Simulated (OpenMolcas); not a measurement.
**Multiconfigurational calculation, with input and output: Cr⁴⁺**

- system: Cr⁴⁺, among 6 point charges of −1.5 e at 2.25 Å, octahedron (Oh), whose field is part of the energies.
- method: state-averaged CASSCF, active space 2 electrons in the shell 3d, basis ANO-RCC-VDZP, DKH2 scalar Hamiltonian, spin-orbit coupling by RASSI with atomic mean-field integrals (OpenMolcas)

### Key numbers

- outcome: converged
- energy of the lowest spin-free term: −1054.46946 hartree
- energy of the lowest spin-orbit level: −1054.47159 hartree
- largest spread among components of a term: 0.0 cm⁻¹
- hardware: 1 thread of Intel Xeon @ 2.90GHz (Ice Lake), 64 GiB of memory available, shared host
- wall time: 5.3 s

### Notes

Without dynamic correlation the splittings between terms come out too large, often by 20 to 50 %. Caveats: point charges lack covalency, field too small at true ligand charges.

### Input file
```
&GATEWAY
Coord
1

Cr 0.0 0.0 0.0
Basis=ANO-RCC-VDZP
Group=XYZ
NoMove
AngMom=0.0 0.0 0.0
AMFI
XField
3 Angstrom 0
2.250000 0.000000 0.000000 -1.500000
0.000000 2.250000 0.000000 -1.500000
0.000000 0.000000 2.250000 -1.500000
&SEWARD
&RASSCF
FileOrb=start.orb
Symmetry=1
Spin=3
nActEl=2 0 0
Inactive=3 6
Ras2=5 0
CIRoot=10 10 1
SDav=10
CIMx=300
Iter=120 100
PrWF=0.3
OrbListing=Nothing
MaxOrb=0
>>> COPY $Project.JobIph JOB001
&RASSCF
FileOrb=start.orb
Symmetry=1
Spin=1
nActEl=2 0 0
Inactive=3 6
Ras2=5 0
CIRoot=15 15 1
SDav=15
CIMx=300
Iter=120 100
PrWF=0.3
OrbListing=Nothing
MaxOrb=0
>>> COPY $Project.JobIph JOB002
&RASSI
NrOfJobIphs=2 10 15
1 2 3 4 5 6 7 8 9 10
1 2 3 4 5 6 7 8 9 10 11 12 13 14 15
IphNames
JOB001
JOB002
EJob
SpinOrbit
DIPRint=1.0
SOCoupling=1000.0
Subsets=2
Property=9
'ANGMOM' 1 'ANGMOM' 2 'ANGMOM' 3 'MLTPL  1' 1 'MLTPL  1' 2 'MLTPL  1' 3
'AMFI' 1 'AMFI' 2 'AMFI' 3
SOProperty=3
'ANGMOM' 1 'ANGMOM' 2 'ANGMOM' 3
```

The file start.orb holds starting orbitals from an earlier step. A driver script formed the levels outside the program, from RASSI's spin-orbit matrix and the active-space energies, averaged over the components of each term or state.

Launched with:
```bash
OMP_NUM_THREADS=1 MOLCAS_MEM=1689 MOLCAS_PROJECT=a pymolcas a.inp > a.log  # once for each step of the input, in one work folder
```

### Log (extracts)
```
--- SEWARD ---
Basis set label: CR.ANO-RCC...5S4P2D1F.

      Electronic valence basis set:
      ------------------
      Associated Effective Charge  24.000000 au
      Associated Actual Charge     24.000000 au
      Nuclear Model: Point charge

      Shell  nPrim  nBasis  Cartesian Spherical Contaminant
         s      21       5        X
         p      15       4        X
         d      10       2                 X
         f       6       1                 X
                  Relativistic Douglas-Kroll-Hess integrals:
                    - DKH order of Hamiltonian: 2
                    - DKH order of Properties : 0
                  Atomic mean-field integrals
--- RASSCF ---
Wave function specifications:
      -----------------------------

      Number of closed shell electrons          18
      Number of electrons in active shells       2
      Max number of holes in RAS1 space          0
      Max nr of electrons in RAS3 space          0
      Number of inactive orbitals                9
      Number of active orbitals                  5
      Number of secondary orbitals              20
      Spin quantum number                      1.0
      State symmetry                             1
Orbital specifications:
      -----------------------

      Symmetry species                           1   2
                                                ag  au
      Frozen orbitals                            0   0
      Inactive orbitals                          3   6
      Active orbitals                            5   0
      RAS1 orbitals                              0   0
      RAS2 orbitals                              5   0
      RAS3 orbitals                              0   0
      Secondary orbitals                         7  13
      Deleted orbitals                           0   0
      Number of basis functions                 15  19
      Number of CSFs                            10
      Number of root(s) required                10
      Iter CI   SX   CI       RASSCF       Energy    max ROT     max BLB   max BLB  Level Ln srch  Step   QN
          iter iter root      energy       change     param      element    value   shift minimum  type update
 Nr of preliminary CI iterations:   1
      Total energies have been shifted. Add                -1000.00 au
        1   1    6    0   -53.98762471    0.00E+00  -2.92E-01*   5  11 2 -5.93E-01*  0.00   0.00    SX    NO
        2   1    5    0   -54.42701534   -4.39E-01* -3.19E-02    4  10 2  1.77E-01*  0.00   0.00    SX    NO
        3   1    4    0   -54.43820055   -1.12E-02*  2.50E-02    5  11 2 -2.99E-02*  0.00   0.00    SX    NO
        4   1    4    0   -54.43931476   -1.11E-03*  1.02E-02    6  12 2  1.50E-02*  0.00   0.00    SX    NO
        5   1    4    0   -54.43950568   -1.91E-04*  3.10E-03    6  12 2 -6.23E-03*  0.00   0.70    QN   YES
        6   1    3    0   -54.43955052   -4.48E-05* -6.63E-05    6  12 2 -7.96E-05   0.00   1.02    QN   YES
        7   1    2    0   -54.43955054   -1.55E-08* -3.46E-07    3  10 1  3.14E-06   0.00   1.00    QN   YES
        8   1    2    0   -54.43955054   -3.87E-12   3.94E-08    3  10 1  3.50E-07   0.00   1.04    QN   YES
      Convergence after  8 iterations
        9   1    2    0   -54.43955054   -4.55E-13   3.94E-08    2  10 1 -1.37E-08   0.00   1.04    QN   YES
      Natural orbitals and occupation numbers for root  1
      sym 1:   0.957774   0.957774  -0.000000   0.042226   0.042226
      Natural orbitals and occupation numbers for root  2
      sym 1:   0.957671   0.042329  -0.000000   0.957671   0.042329
      Natural orbitals and occupation numbers for root  3
      sym 1:   0.162584   0.837416   0.000000   0.837416   0.162584
::    RASSCF root number  1 Total energy:  -1054.46946219
::    RASSCF root number  2 Total energy:  -1054.46946219
::    RASSCF root number  3 Total energy:  -1054.46946219
::    RASSCF root number  4 Total energy:  -1054.46447176
::    RASSCF root number  5 Total energy:  -1054.46447176
::    RASSCF root number  6 Total energy:  -1054.46447176
::    RASSCF root number  7 Total energy:  -1054.45829674
::    RASSCF root number  8 Total energy:  -1054.37846893
::    RASSCF root number  9 Total energy:  -1054.37846893
::    RASSCF root number 10 Total energy:  -1054.37846893
--- RASSCF ---
Wave function specifications:
      -----------------------------

      Number of closed shell electrons          18
      Number of electrons in active shells       2
      Max number of holes in RAS1 space          0
      Max nr of electrons in RAS3 space          0
      Number of inactive orbitals                9
      Number of active orbitals                  5
      Number of secondary orbitals              20
      Spin quantum number                      0.0
      State symmetry                             1
Orbital specifications:
      -----------------------

      Symmetry species                           1   2
                                                ag  au
      Frozen orbitals                            0   0
      Inactive orbitals                          3   6
      Active orbitals                            5   0
      RAS1 orbitals                              0   0
      RAS2 orbitals                              5   0
      RAS3 orbitals                              0   0
      Secondary orbitals                         7  13
      Deleted orbitals                           0   0
      Number of basis functions                 15  19
      Number of CSFs                            15
      Number of root(s) required                15
      Iter CI   SX   CI       RASSCF       Energy    max ROT     max BLB   max BLB  Level Ln srch  Step   QN
          iter iter root      energy       change     param      element    value   shift minimum  type update
 Nr of preliminary CI iterations:   1
      Total energies have been shifted. Add                -1000.00 au
        1   1    3    0   -54.35447724    0.00E+00  -1.65E-02    6  13 1 -8.43E-03*  0.00   0.00    SX    NO
        2   1    4    0   -54.35501351   -5.36E-04*  4.67E-03    5  10 2 -8.51E-03*  0.00   0.00    SX    NO
        3   1    4    0   -54.35506725   -5.37E-05* -2.07E-03    5  10 2  3.24E-03*  0.00   0.00    SX    NO
        4   1    4    0   -54.35507649   -9.24E-06*  8.65E-04    5  10 2 -1.37E-03*  0.00   0.00    SX    NO
        5   1    4    0   -54.35507812   -1.63E-06* -2.56E-04    5  10 2  5.75E-04*  0.00   0.70    QN   YES
        6   1    2    0   -54.35507847   -3.48E-07*  1.90E-07    5  10 2  6.96E-07   0.00   1.00    QN   YES
        7   1    1    0   -54.35507847    2.27E-13   5.86E-11    3  10 1 -3.40E-08   0.00   0.17    QN   YES
      Convergence after  7 iterations
        8   1    1    0   -54.35507847    6.82E-13   5.86E-11    3  10 1 -3.39E-08   0.00   0.17    QN   YES
      Natural orbitals and occupation numbers for root  1
      sym 1:   0.616168   0.386431   0.378350   0.000022   0.619028
      Natural orbitals and occupation numbers for root  2
      sym 1:   0.672294   0.503799   0.040254   0.203380   0.580273
      Natural orbitals and occupation numbers for root  3
      sym 1:   0.671596   0.582235   0.038048   0.500344   0.207777
::    RASSCF root number  1 Total energy:  -1054.39463720
::    RASSCF root number  2 Total energy:  -1054.39463720
::    RASSCF root number  3 Total energy:  -1054.39463720
::    RASSCF root number  4 Total energy:  -1054.39171136
::    RASSCF root number  5 Total energy:  -1054.39171136
::    RASSCF root number  6 Total energy:  -1054.35497332
::    RASSCF root number  7 Total energy:  -1054.35497332
::    RASSCF root number  8 Total energy:  -1054.35497332
::    RASSCF root number  9 Total energy:  -1054.35137942
::    RASSCF root number 10 Total energy:  -1054.35137942
::    RASSCF root number 11 Total energy:  -1054.35137942
::    RASSCF root number 12 Total energy:  -1054.35122008
::    RASSCF root number 13 Total energy:  -1054.35122008
::    RASSCF root number 14 Total energy:  -1054.35030686
::    RASSCF root number 15 Total energy:  -1054.18703750
--- RASSI ---
SPIN-FREE ENERGIES:
  (Shifted by EMIN (a.u.) =      -1054.4694621901)

 SF State       Relative EMIN(au)   Rel lowest level(eV)    D:o, cm**(-1)      L_eff

     1             0.0000000000        0.0000000000              0.0000         3.0
     2             0.0000000000        0.0000000000              0.0000         3.0
     3             0.0000000000        0.0000000000              0.0000         3.0
     4             0.0049904299        0.1357965143           1095.2728         3.0
     5             0.0049904299        0.1357965143           1095.2728         3.0
     6             0.0049904299        0.1357965143           1095.2728         3.0
     7             0.0111654477        0.3038273090           2450.5325         3.0
    11             0.0748249873        2.0360916314          16422.1865         2.0
    12             0.0748249873        2.0360916314          16422.1865         2.0
    13             0.0748249873        2.0360916314          16422.1865         2.0
    14             0.0777508265        2.1157077711          17064.3340         2.1
    15             0.0777508265        2.1157077711          17064.3340         2.1
    10             0.0909932586        2.4760527062          19970.7119         1.0
     8             0.0909932586        2.4760527062          19970.7119         1.0
     9             0.0909932586        2.4760527062          19970.7119         1.0
    16             0.1144888724        3.1154009270          25127.4031         4.0
    17             0.1144888724        3.1154009270          25127.4031         4.0
    18             0.1144888724        3.1154009270          25127.4031         4.0
    19             0.1180827694        3.2131958476          25916.1723         4.0
    20             0.1180827694        3.2131958476          25916.1723         4.0
    21             0.1180827694        3.2131958476          25916.1723         4.0
    22             0.1182421114        3.2175317647          25951.1438         4.0
    23             0.1182421114        3.2175317647          25951.1438         4.0
    24             0.1191553342        3.2423818209          26151.5730         4.0
    25             0.2824246912        7.6851673584          61985.0550         0.0
     Dipole printing threshold changed to   1.00000000E+00
Eigenvalues of complex Hamiltonian:
   -----------------------------------
  (Shifted by EMIN (a.u.) =      -1054.4694621901)

 SO State       Relative EMIN(au)   Rel lowest level(eV)    D:o, cm**(-1)     J-value

     1            -0.0021284555        0.0000000000              0.0000         2.1
     2            -0.0021284555        0.0000000000              0.0000         1.4
     3            -0.0015878302        0.0147111633            118.6535         2.1
     4            -0.0015878302        0.0147111633            118.6535         2.1
     5            -0.0015878302        0.0147111633            118.6535         1.8
     6             0.0006727238        0.0762239710            614.7878         2.7
     7             0.0006727238        0.0762239710            614.7878         2.7
     8             0.0006727238        0.0762239710            614.7878         2.6
     9             0.0022957824        0.1203896455            971.0080         3.2
    10             0.0042201595        0.1727546133           1393.3599         2.4
    11             0.0042744408        0.1742316849           1405.2733         2.3
    12             0.0042744408        0.1742316849           1405.2733         2.3
    13             0.0042744408        0.1742316849           1405.2733         2.3
    14             0.0058401767        0.2168375274           1748.9126         2.1
    15             0.0058401767        0.2168375274           1748.9126         3.3
    16             0.0058401767        0.2168375274           1748.9126         3.3
    17             0.0062569224        0.2281777559           1840.3777         2.9
    18             0.0062569224        0.2281777559           1840.3777         3.2
    19             0.0118238483        0.3796615276           3062.1767         2.8
    20             0.0118238483        0.3796615276           3062.1767         3.2
    21             0.0118238483        0.3796615276           3062.1767         2.8
    22             0.0746272444        2.0886289968          16845.9289         1.7
    23             0.0746272444        2.0886289968          16845.9289         1.7
    24             0.0746272444        2.0886289968          16845.9289         1.3
    25             0.0774627672        2.1657875014          17468.2543         1.4
    26             0.0774627672        2.1657875014          17468.2543         1.8
    27             0.0893740653        2.4899104363          20082.4820         0.0
    28             0.0902204102        2.5129406534          20268.2333         1.0
    29             0.0902204102        2.5129406534          20268.2333         0.6
    30             0.0902204102        2.5129406534          20268.2333         0.6
    31             0.0920419356        2.5625068834          20668.0119         1.0
    32             0.0920419356        2.5625068834          20668.0119         1.8
    33             0.0920419356        2.5625068834          20668.0119         1.8
    34             0.0921166321        2.5645394799          20684.4059         1.3
    35             0.0921166321        2.5645394799          20684.4059         1.8
    36             0.1145130865        3.1739780509          25599.8594         3.0
    37             0.1145130865        3.1739780509          25599.8594         3.5
    38             0.1145130865        3.1739780509          25599.8594         3.0
    39             0.1181034176        3.2716759371          26387.8460         1.7
    40             0.1181034176        3.2716759371          26387.8460         3.8
    41             0.1181034176        3.2716759371          26387.8460         3.7
Weights of the five most important spin-orbit-free states for each spin-orbit state.

 SO State  Total energy (au)           Spin-free states, spin, and weights
 -------------------------------------------------------------------------------------------------------
    1        -0.002128       3 1.0  0.5819    1 1.0  0.1546    2 1.0  0.1532    6 1.0  0.0545    5 1.0  0.0540
    2        -0.002128       2 1.0  0.4399    1 1.0  0.4385    4 1.0  0.0720    5 1.0  0.0189    6 1.0  0.0185
    3        -0.001588       1 1.0  0.4609    3 1.0  0.4605    4 1.0  0.0326    5 1.0  0.0248    2 1.0  0.0104
    4        -0.001588       3 1.0  0.4630    2 1.0  0.4572    4 1.0  0.0326    6 1.0  0.0247    1 1.0  0.0117
    5        -0.001588       2 1.0  0.4642    1 1.0  0.4592    6 1.0  0.0327    5 1.0  0.0325    3 1.0  0.0084
    6         0.000673       3 1.0  0.4526    2 1.0  0.2638    1 1.0  0.1920    4 1.0  0.0456    6 1.0  0.0250
    7         0.000673       3 1.0  0.4529    1 1.0  0.2640    2 1.0  0.1917    4 1.0  0.0457    5 1.0  0.0250
    8         0.000673       2 1.0  0.4530    1 1.0  0.4525    6 1.0  0.0457    5 1.0  0.0456    3 1.0  0.0030
    9         0.002296       1 1.0  0.3333    2 1.0  0.3333    3 1.0  0.3333   24 0.0  0.0002   10 1.0  0.0000
   10         0.004220       5 1.0  0.3333    6 1.0  0.3333    4 1.0  0.3333    7 1.0  0.0000    3 1.0  0.0000
   11         0.004274       6 1.0  0.4227    5 1.0  0.4205    7 1.0  0.0872    2 1.0  0.0334    1 1.0  0.0331
   12         0.004274       4 1.0  0.4208    6 1.0  0.3584    7 1.0  0.0872    5 1.0  0.0663    3 1.0  0.0331
```

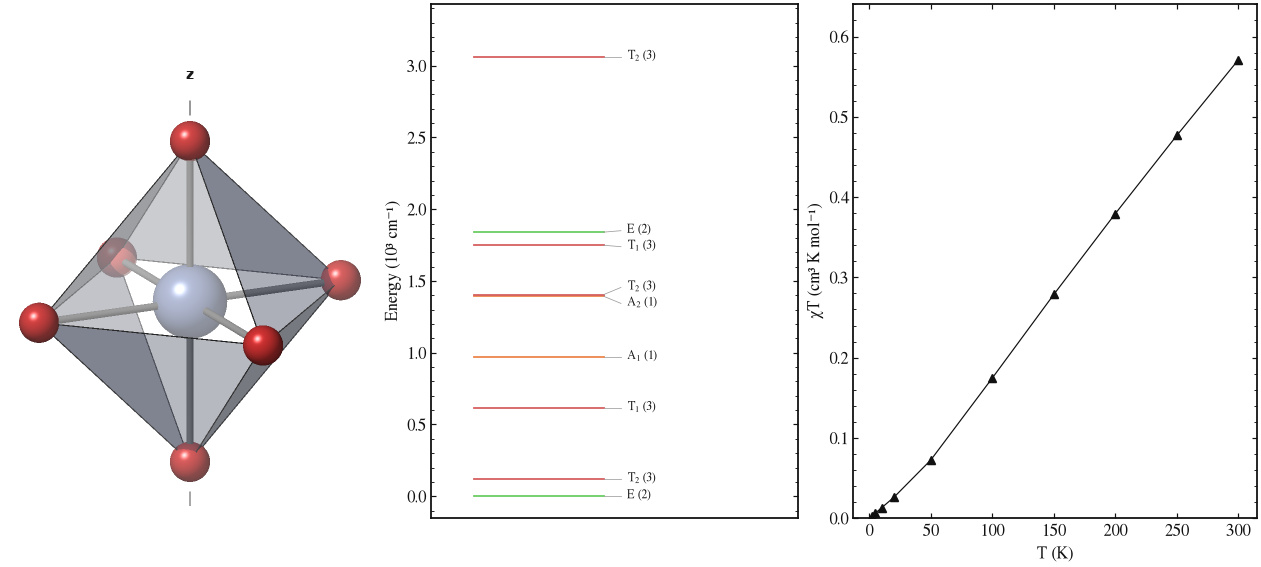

**Figure 1.** Cr⁴⁺ (3d²) among 6 point charges of −1.5 e at 2.25 Å, arranged as: octahedron (Oh), with its levels and susceptibility. Labels give the representation in O, Td, D4 or D3 as the site allows (double group for half-integer spin) where it could be assigned and, in brackets, the degeneracy; spin-free states, where drawn, share the zero of the spin-orbit levels. Powder susceptibility by Van Vleck's formula. The ground level is E, doubly degenerate, 100 % from states of spin multiplicity 3. Its principal g values are all close to zero. The next level lies at 119 cm⁻¹ (T₂). χT is close to 0 cm³ K mol⁻¹ at 2 K and 0.571 at 300 K, an effective moment of 2.14 μB.
